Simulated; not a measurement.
In doubt: masses and optical values from hybrid runs of this build are listed as unsure (in some of the runs), which bears on the screening that GW takes from such a start.

Two G0W0 runs on CsPbBr3 (Pm-3m).

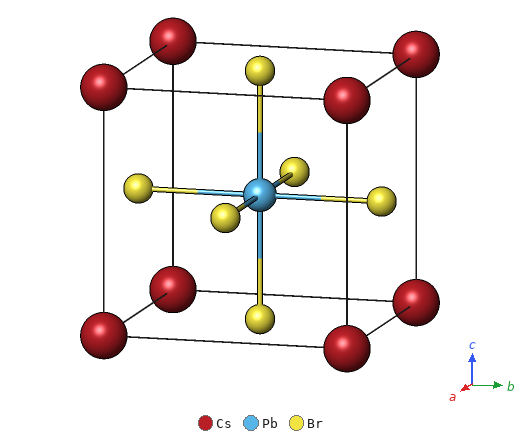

The structure (caesium red, lead blue, bromine yellow). Some periodic images of atoms are drawn too.

```yaml
crystal:
  lattice:
    - [5.87000, 0.00000, 0.00000]
    - [0.00000, 5.87000, 0.00000]
    - [0.00000, 0.00000, 5.87000]
  atoms:
    - { symbol: Cs, position: [0.00000, 0.00000, 0.00000] }
    - { symbol: Pb, position: [0.50000, 0.50000, 0.50000] }
    - { symbol: Br, position: [0.00000, 0.50000, 0.50000] }
    - { symbol: Br, position: [0.50000, 0.00000, 0.50000] }
    - { symbol: Br, position: [0.50000, 0.50000, 0.00000] }
```

The cell and positions come from the Crystallography Open Database and are kept as given unless a step says otherwise. Spin-orbit coupling is left out unless a run names it.

The first (start Hartree-Fock, 2×2×2 mesh, 459 empty bands, screening to 100 eV, PAW set soft_1 files; 1 × NVIDIA H100 80GB HBM3 (shared by 6 runs) with 2 threads of AMD EPYC 7R13 (Zen 3), shared host) gave, on its mesh: starting gap 7.58 eV, G0W0 gap 4.65 eV, RPA ε∞ (mean) 2.44, 34 s.

Question: The second changes start from Hartree-Fock to PBE and frequency model from contour deformation to plasmon pole. What does it give?

It gave: starting gap 1.47 eV, G0W0 gap 2.33 eV, RPA ε∞ (mean) 11.79, 15 s. The G0W0 gap moves by −2.31 eV, −6.11 eV from the start and +3.80 eV from the correction. Σc changes by +0.99 eV at the valence top and −1.13 eV at the conduction bottom, and Σx − Vxc between them by +5.92 eV.

Limits: not at the basis limit; no spin-orbit coupling; coarse k mesh.

[Paths, hosts, dates, memory and timing lines, banners, echoed tables and standing remarks are left out of the program output.]

[Logs are printed without paths, hosts, clocks, repeated set-up lines and the standing remarks that a program may print on its own settings, such as how far it seeks lower states.]

[Runs of the session that timed out or met a known fault of the program may be left out.]

[Cells called generated may have been cut or substituted from an entry of the Crystallography Open Database or the Materials Project.]

[Hosts, paths, dates, database ids (printed as entryN), source tags and the programs' standing remarks are cut or masked in the printed files.]
